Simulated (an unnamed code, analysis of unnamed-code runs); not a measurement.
# Tl_Si (+1) in a 216-atom cell of Si (Fd-3m)

How does the lattice of Si (Fd-3m) respond to Tl_Si at charge +1, and which states lie at the filling edge? The model is a cell of 216 host atoms with 1 Si taken out and 1 Tl put in.

Method: plane-wave PAW DFT, r2SCAN; relaxation and single points of a defect supercell at fixed charge in a uniform background, in the unnamed code.

## Step 1: Set-up

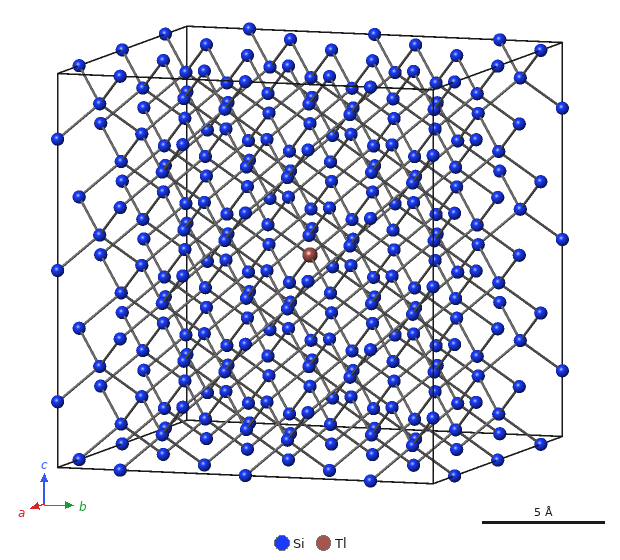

The cell as given, slightly off an axis (silicon blue, thallium brown). Some periodic images of atoms are drawn too.

The cell holds 216 atoms: 215 Si and 1 Tl. Cell: a = 16.333 Å, b = 16.333 Å, c = 16.333 Å, α = 90.0°, β = 90.0°, γ = 90.0°. It derives from Si (space group Fd-3m). Nearest the centre at fractional (0.417, 0.417, 0.417): Tl109 at 0.00 Å, Si108 at 2.36 Å, Si107 at 2.36 Å, Si106 at 2.36 Å, Si105 at 2.36 Å, Si78 at 3.85 Å, Si31 at 3.85 Å, Si16 at 3.85 Å. The cell carries charge +1.

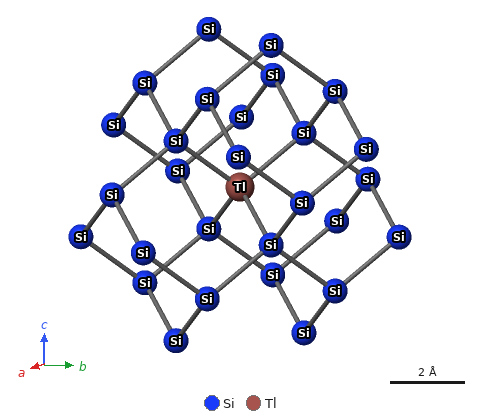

The atoms within 5 Å of the centre.

Screening for the image-charge correction: ε∞ = 13.32, ε0 = 13.32, computed on the host (DFPT, PBEsol, on the r2SCAN cell), and a cell off the functional's own equilibrium shifts the ionic part.

The cell's shortest repeat is 16.3 Å.

## Step 2: Relaxing the atoms, r2SCAN

Each atom starts 0.05 Å or so off its site in a random direction: a symmetric start keeps its symmetry, and would miss off-centre moves and Jahn–Teller distortions. Forces are taken at the zone centre alone. The cell holds 1 electron fewer than the neutral one, with a uniform background that keeps it neutral on the whole.

Contents of qp1.relax_smeared/input.yaml:

```yaml
crystal:
  lattice:
    - [16.33273869, 0.0, 0.0]
    - [0.0, 16.33273869, 0.0]
    - [0.0, 0.0, 16.33273869]
  atoms:
    - { symbol: Si, position: [0.0, 0.0, 0.0] }
    - { symbol: Si, position: [0.0, 0.16666667, 0.16666667] }
[... 9 atom lines left out ...]
    - { symbol: Si, position: [0.16666667, 0.16666667, 0.33333333] }
[... 3 atom lines left out ...]
    - { symbol: Si, position: [0.25, 0.25, 0.41666667] }
[... 14 atom lines left out ...]
    - { symbol: Si, position: [0.25, 0.41666667, 0.25] }
[... 3 atom lines left out ...]
    - { symbol: Si, position: [0.16666667, 0.33333333, 0.5] }
    - { symbol: Si, position: [0.16666667, 0.5, 0.33333333] }
    - { symbol: Si, position: [0.08333333, 0.41666667, 0.41666667] }
[... 1 atom line left out ...]
    - { symbol: Si, position: [0.25, 0.41666667, 0.58333333] }
    - { symbol: Si, position: [0.25, 0.58333333, 0.41666667] }
[... 3 atom lines left out ...]
    - { symbol: Si, position: [0.16666667, 0.5, 0.66666667] }
[... 14 atom lines left out ...]
    - { symbol: Si, position: [0.16666667, 0.66666667, 0.5] }
[... 14 atom lines left out ...]
    - { symbol: Si, position: [0.33333333, 0.16666667, 0.16666667] }
[... 3 atom lines left out ...]
    - { symbol: Si, position: [0.41666667, 0.25, 0.25] }
[... 3 atom lines left out ...]
    - { symbol: Si, position: [0.33333333, 0.16666667, 0.5] }
[... 1 atom line left out ...]
    - { symbol: Si, position: [0.5, 0.16666667, 0.33333333] }
    - { symbol: Si, position: [0.41666667, 0.08333333, 0.41666667] }
    - { symbol: Si, position: [0.41666667, 0.25, 0.58333333] }
[... 1 atom line left out ...]
    - { symbol: Si, position: [0.58333333, 0.25, 0.41666667] }
[... 3 atom lines left out ...]
    - { symbol: Si, position: [0.5, 0.16666667, 0.66666667] }
[... 5 atom lines left out ...]
    - { symbol: Si, position: [0.33333333, 0.5, 0.16666667] }
    - { symbol: Si, position: [0.5, 0.33333333, 0.16666667] }
[... 1 atom line left out ...]
    - { symbol: Si, position: [0.41666667, 0.41666667, 0.08333333] }
    - { symbol: Si, position: [0.41666667, 0.58333333, 0.25] }
    - { symbol: Si, position: [0.58333333, 0.41666667, 0.25] }
[... 1 atom line left out ...]
    - { symbol: Si, position: [0.33333333, 0.33333333, 0.33333333] }
    - { symbol: Si, position: [0.33333333, 0.5, 0.5] }
    - { symbol: Si, position: [0.5, 0.33333333, 0.5] }
    - { symbol: Si, position: [0.5, 0.5, 0.33333333] }
    - { symbol: Tl, position: [0.41666667, 0.41666667, 0.41666667] }
    - { symbol: Si, position: [0.41666667, 0.58333333, 0.58333333] }
    - { symbol: Si, position: [0.58333333, 0.41666667, 0.58333333] }
    - { symbol: Si, position: [0.58333333, 0.58333333, 0.41666667] }
    - { symbol: Si, position: [0.33333333, 0.33333333, 0.66666667] }
[... 2 atom lines left out ...]
    - { symbol: Si, position: [0.5, 0.5, 0.66666667] }
    - { symbol: Si, position: [0.41666667, 0.41666667, 0.75] }
[... 5 atom lines left out ...]
    - { symbol: Si, position: [0.5, 0.66666667, 0.16666667] }
[... 5 atom lines left out ...]
    - { symbol: Si, position: [0.33333333, 0.66666667, 0.33333333] }
[... 1 atom line left out ...]
    - { symbol: Si, position: [0.5, 0.66666667, 0.5] }
[... 1 atom line left out ...]
    - { symbol: Si, position: [0.41666667, 0.75, 0.41666667] }
[... 20 atom lines left out ...]
    - { symbol: Si, position: [0.66666667, 0.16666667, 0.5] }
[... 15 atom lines left out ...]
    - { symbol: Si, position: [0.66666667, 0.5, 0.16666667] }
[... 6 atom lines left out ...]
    - { symbol: Si, position: [0.66666667, 0.33333333, 0.33333333] }
    - { symbol: Si, position: [0.66666667, 0.5, 0.5] }
[... 2 atom lines left out ...]
    - { symbol: Si, position: [0.75, 0.41666667, 0.41666667] }
[... 3 atom lines left out ...]
    - { symbol: Si, position: [0.66666667, 0.33333333, 0.66666667] }
[... 15 atom lines left out ...]
    - { symbol: Si, position: [0.66666667, 0.66666667, 0.33333333] }
[... 14 atom lines left out ...]
    - { symbol: Si, position: [0.91666667, 0.91666667, 0.75] }
  host:
    repeats: [3, 3, 3]
    atoms:
      - { symbol: Si, position: [0.0, 0.0, 0.0] }
      - { symbol: Si, position: [0.0, 0.5, 0.5] }
      # ... 6 more atoms of the perfect host
total_charge: 1
basis:
  ecutwfc: 500
  xc_grid: 2
hamiltonian:
  xc: r2scan
kpoints:
  mp_grid: { grid: [1, 1, 1] }
scf:
  occupations: { method: fermi_dirac, width: 0.01 }
  max_iter: 100
output:
  forces: true
  charged_corrections:
    epsilon: 13.32
    static_epsilon: 13.32
    defect_position: [0.416667, 0.416667, 0.416667]
relax:
  f_tol: 0.01
  max_steps: 80
  random_displacement: { amplitude: 0.05, seed: 3474 }
checkpoint:
  write: "../qp1.relax_smeared.run"
  compress: false
  write_wavefunctions: true
  write_every: 100000
```

Run with:

```console
dft run input.yaml --threads 12 --pin off --max-ram 56524MiB --backend cuda --events-out ev --progress --plain --runs-dir out
```

The program printed:

```text
Engine: dft, aarch64-unknown-linux-gnu
[...]
Pseudopotential: Si, paw, valence charge 4, recommended cutoff 500 eV (meta_gga), Si.paw
Pseudopotential: Tl, paw, valence charge 13, recommended cutoff 500 eV (meta_gga), Tl.paw
Functional definition: r2SCAN
[...]
Crystal: 216 atoms, lattice volume = 4356.894 Å³
Basis set: ecut = 500 eV, 110699 PW (Γ), exchange–correlation on 240×240×240 points (8 copies of the dense FFT grid, shifted against one another)
Bands: 652, of which v1, the nominal top of the filled ones, is band 436 counted from 1 (435 counted from 0)
[...]
k-points: 1
[...]
Functional: x = r2scan, c = r2scan; τ floored in thin density (d = 2e-4 eV/Å³)
[...]
SCF 1 converged in 7 iterations: F = -148854.381195 eV  dr2 = 9.48e-7
[...]
relax step   1: F+E_penalty+E_count = -148854.38119519 eV  Δ(F+E_penalty+E_count) = +0.000e0 eV  max|allowed force component| = 2.068e0 eV/Å  Δτ_max = 0.0000 Å  (7 SCF iters, dr2 threshold 2.50e-6 eV, [...]
[...]
preconditioner: auto → Resta (q_TF=auto, 2.087 Å⁻¹)  ε∞=4.9  [insulator: Δε(μ)=0.027 eV  Ē_g=8.436 eV  σ=0.010 eV  W_gap=0.58  n_scr=690 (ndim 8)  ℏωp=16.6 eV  f_vac=0.000  D(μ)=82.29/eV (n_scr^D=460) [...]
SCF iter   2: F=—  HF=-148858.702643 eV  |F-HF|=—  |Δ(HF+E_count)|=   2.82e-1  Δρ=2.25e-3  dr2=1.73e-1  dr2_τ=1.04e-3  ethr=8.21e-5  ⟨swp⟩=2.0  Hψ=891  notcnv=0  defer=203
[...]
SCF iter   7: F=-148858.724834 eV  HF=-148858.724859 eV  |F-HF|=2.49e-5  |Δ(HF+E_count)|=   3.29e-6  Δρ=9.14e-6  dr2=3.20e-5  dr2_τ=2.13e-7  ethr=1.15e-8  ⟨swp⟩=2.0  Hψ=1970  notcnv=0
SCF 2 converged in 7 iterations: F = -148858.724834 eV  dr2 = 3.20e-5
[...]
relax step   8: F+E_penalty+E_count = -148859.02510029 eV  Δ(F+E_penalty+E_count) = -5.432e-5 eV  max|allowed force component| = 5.765e-3 eV/Å  Δτ_max = 0.0014 Å  (5 SCF iters, accepted)
[...]
SCF converged after 2 iterations
[...]
```

Run time: 20 s. Hardware: 1 × NVIDIA GB200 with 12 threads of Arm Neoverse V2, shared host; peak memory 3.8 GiB.

Relaxation path:

| step | energy less that of the first step (eV) | largest force component (eV/Å) |
| --- | --- | --- |
| 1 | 0.0000 | 2.0679 |
| 3 | -4.5758 | 0.6097 |
| 5 | -4.6427 | 0.0312 |
| 7 | -4.6439 | 0.0087 |
| 8 | -4.6439 | 0.0058 |

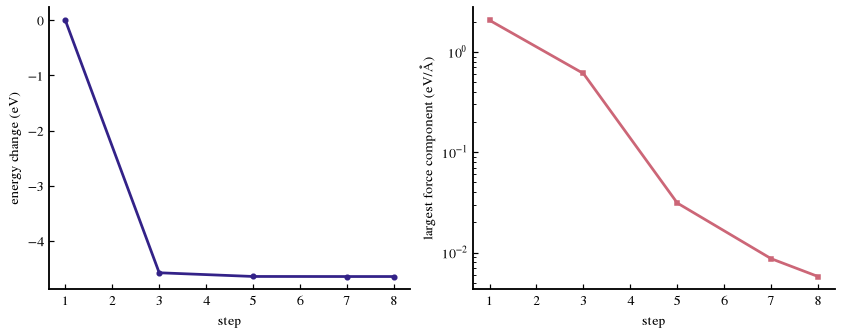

Energy and largest force along the relaxation.

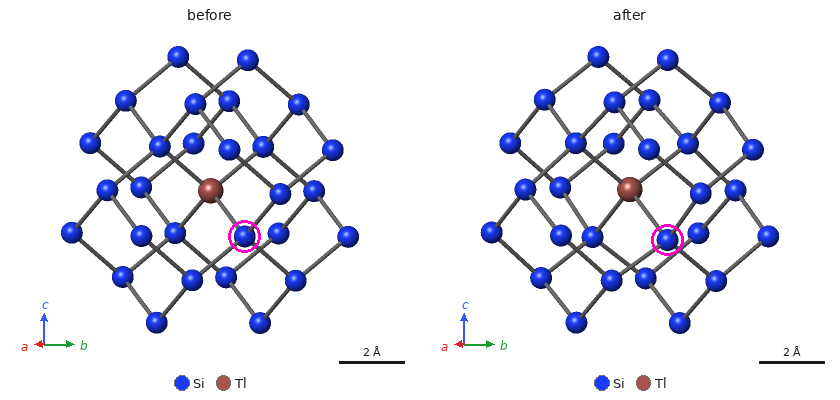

Before and after: the atoms that start within 5 Å of the centre. Si108, which moves most, is ringed if it is among them.

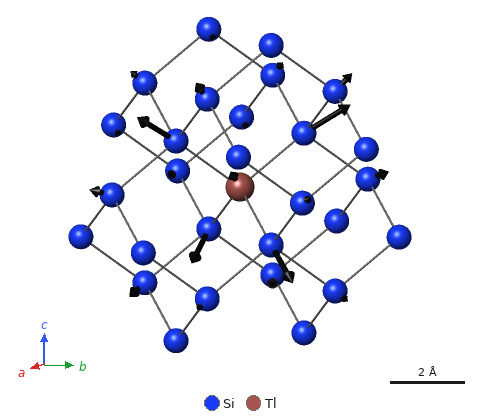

Displacements in the relaxation from the typed sites near the centre, exaggerated, the mean shift taken out; the longest in the cell stands for 0.20 Å.

The atoms that moved most (Å, from the sites as typed, ahead of the random displacement, the mean shift of all atoms taken out):

| atom | dx | dy | dz | length |
| --- | --- | --- | --- | --- |
| Si108 | 0.114 | 0.117 | -0.112 | 0.198 |
| Si106 | -0.092 | 0.135 | 0.092 | 0.187 |
| Si107 | 0.133 | -0.093 | 0.093 | 0.187 |
| Si105 | -0.093 | -0.093 | -0.132 | 0.187 |
| Si78 | -0.016 | -0.046 | -0.039 | 0.062 |
| Si88 | 0.039 | -0.046 | 0.015 | 0.062 |
| Si40 | -0.045 | 0.039 | 0.015 | 0.062 |
| Si31 | -0.045 | -0.016 | -0.039 | 0.062 |

The largest force component ends at 0.0058 eV/Å, within the tolerance of 0.01 eV/Å. The energy fell by 4.64 eV, counted from the randomly displaced start.

Neighbours of Tl109 at the end:

| atom | distance (Å) |
| --- | --- |
| Si105 | 2.525 |
| Si107 | 2.526 |
| Si106 | 2.528 |
| Si108 | 2.605 |
| Si39 | 3.841 |
| Si86 | 3.843 |
| Si16 | 3.844 |
| Si78 | 3.908 |
| Si88 | 3.909 |
| Si31 | 3.909 |
| Si111 | 3.910 |
| Si40 | 3.911 |
| Si110 | 3.911 |
| Si103 | 3.912 |
| Si102 | 3.916 |
| Si112 | 3.918 |

## Step 3: Single point

This run also reports how far each state near the gap is spread.

Contents of qp1.point/input.yaml:

```yaml
crystal:
  checkpoint: "../qp1.relax_smeared.run"
  host: checkpoint
total_charge: 1
basis:
  ecutwfc: 500
  xc_grid: 2
hamiltonian:
  xc: r2scan
kpoints:
  mp_grid: { grid: [1, 1, 1] }
scf:
  occupations: { method: fermi_dirac, width: 0.01 }
  max_iter: 100
output:
  forces: true
  eigenvalues: true
  charged_corrections:
    epsilon: 13.32
    static_epsilon: 13.32
    defect_position: [0.416667, 0.416667, 0.416667]
  eigenstates: { localisation: true }
  populations: true
  band_densities: [{ bands: [v1, v1] }, { bands: [c1, c1] }]
  write_density: true
  write_potential: true
  volumetric_format: npy
checkpoint:
  read: "../qp1.relax_smeared.run"
  write: "../qp1.point.run"
  compress: false
  write_wavefunctions: false
  write_every: 100000
```

The program printed:

```text
crystal.checkpoint: the structure is that of <dir>, a `relax` run, at its step 8: its result, under r2scan at a charge of 1 e; 216 atoms read, 0 with a starting moment; crystal.structure_sha256 for th [...]
[...]
Crystal: 216 atoms, lattice volume = 4356.894 Å³
Basis set: ecut = 500 eV, 110699 PW (Γ), exchange–correlation on 240×240×240 points (8 copies of the dense FFT grid, shifted against one another)
Bands: 652, of which v1, the nominal top of the filled ones, is band 436 counted from 1 (435 counted from 0)
[...]
k-points: 1
[...]
SCF iter   2: F=-148859.025100 eV  HF=-148859.025100 eV  |F-HF|=1.31e-9  |Δ(HF+E_count)|=   2.07e-9  Δρ=2.42e-7  dr2=2.70e-9  dr2_τ=1.64e-11  ethr=1.00e-12  ⟨swp⟩=8.0  Hψ=2889  notcnv=0
SCF 1 converged in 2 iterations: F = -148859.025100 eV  dr2 = 2.70e-9
[...]
SCF converged after 2 iterations
Free energy (F): -148859.025100 eV
[...]
Fermi energy:    6.224576 eV
[...]
--- Forces (eV/Å), atoms counted from 1 ---
[...]
spilling = 0.009742 (of n_electrons = 872.000000)
--- Band densities, each state counted as filled ---
[...]
```

Run time: 6.4 s. Hardware: 1 × NVIDIA GB200 with 12 threads; peak memory 3 GiB.

States next to the filling edge at the first k-point, on the run's own zero (eigenstates.tsv). The participation number counts the atoms that a state is spread over, of 216; bands count from 0.

| spin | band | energy (eV) | occupation | participation | largest share on | share |
| --- | --- | --- | --- | --- | --- | --- |
| both | 430 | 5.542 | 2.00 | 148.4 | Si129 | 0.01 |
| both | 431 | 5.800 | 2.00 | 50.2 | Si105 | 0.08 |
| both | 432 | 5.801 | 2.00 | 50.8 | Si106 | 0.09 |
| both | 433 | 5.844 | 2.00 | 47.3 | Si108 | 0.11 |
| both | 434 | 6.190 | 1.94 | 105.3 | Si105 | 0.04 |
| both | 435 | 6.191 | 1.93 | 105.9 | Si106 | 0.05 |
| both | 436 | 6.251 | 0.13 | 80.9 | Si108 | 0.07 |
| both | 437 | 7.017 | 0.00 | 186.4 | Si196 | 0.01 |
| both | 438 | 7.020 | 0.00 | 172.2 | Si196 | 0.01 |
| both | 439 | 7.020 | 0.00 | 169.2 | Si196 | 0.01 |
| both | 440 | 7.023 | 0.00 | 170.9 | Si197 | 0.01 |

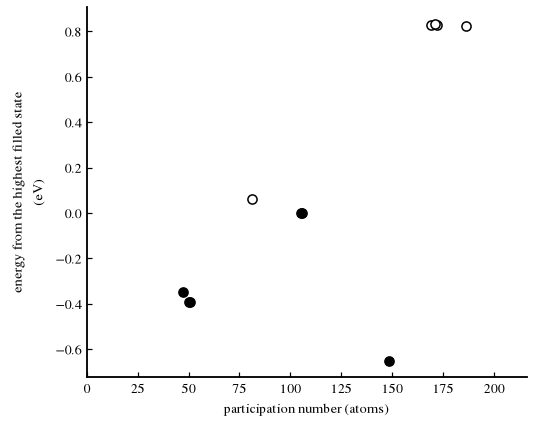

States next to the filling edge at the first k-point: energy against spread. Filled marks are occupied, open marks empty.

Under r2SCAN at the zone centre alone, the highest filled state is spread over 106 of 216 atoms, and the lowest empty one, 0.06 eV above it, is spread over 81 of 216 atoms.

From the caveats of place-levels on the r2SCAN run of this state at the zone centre alone, each cut to its opening words:

- charge +1: it parts from the run at its places by a charge that spreads by about 5.5 Å along one vector (2.8 Å or more is wide), by its potential at epsilon 13.32, taken [...]
- charge +1: its only k-point is the zone centre, where a defect's energies can be off by tenths of an eV or more

## Step 4: What came out

| Item | Value |
| --- | --- |
| charge | +1 |
| total moment | none, the run has no spin polarisation |
| energy gained in the first finished relaxation of this state as set up | 4.64 eV, from the randomly displaced start |
| largest displacement from the ideal sites | 0.20 Å |
| neighbours of Tl109 | Si 2.52, Si 2.53, Si 2.53, Si 2.61, Si 3.84, Si 3.84, Si 3.84 Å |
| move of Tl109 off its site | 0.05 Å |
| highest filled state at the first k-point | spread over 106 of 216 atoms |
| lowest empty state at the first k-point | 0.06 eV above it, spread over 81 of 216 atoms |

In words: At charge +1 the cell relaxes by 4.64 eV from its start (a figure that depends in part on that start) in its first finished relaxation; after the last one (r2SCAN) atoms stand up to 0.20 Å from the ideal sites; at the first k-point the highest filled state is spread over 106 of 216 atoms and the lowest empty one lies 0.06 eV above it. place-levels (r2SCAN) holds charge +1 at 2 μB (lowest) and 0 μB (0.00 eV over the lowest), and puts (+1/0) at 0.07 eV above the valence top, with a gap of 0.77 eV. The energy fell by 4.644 eV from the randomly displaced start; against the sites as typed, Si108 ends farthest off, by 0.20 Å, once the mean shift is taken out. Limits: r2SCAN makes the gap too small and tends to spread out bound carriers; spin–orbit coupling, which can matter with heavy atoms, is left out.

[Logs are printed without paths, hosts, clocks, repeated set-up lines and the standing remarks that a program may print on its own settings, such as how far it seeks lower states.]

[Hosts, paths, dates, database ids (printed as entryN), source tags and the programs' standing remarks are cut or masked in the printed files.]

[A defect's name tells the site on which it was built; relaxed atoms can leave that site.]

[For some hosts the program warned that the k-mesh of the response run may be too coarse for force constants and the static dielectric constant; such warnings are not shown here.]
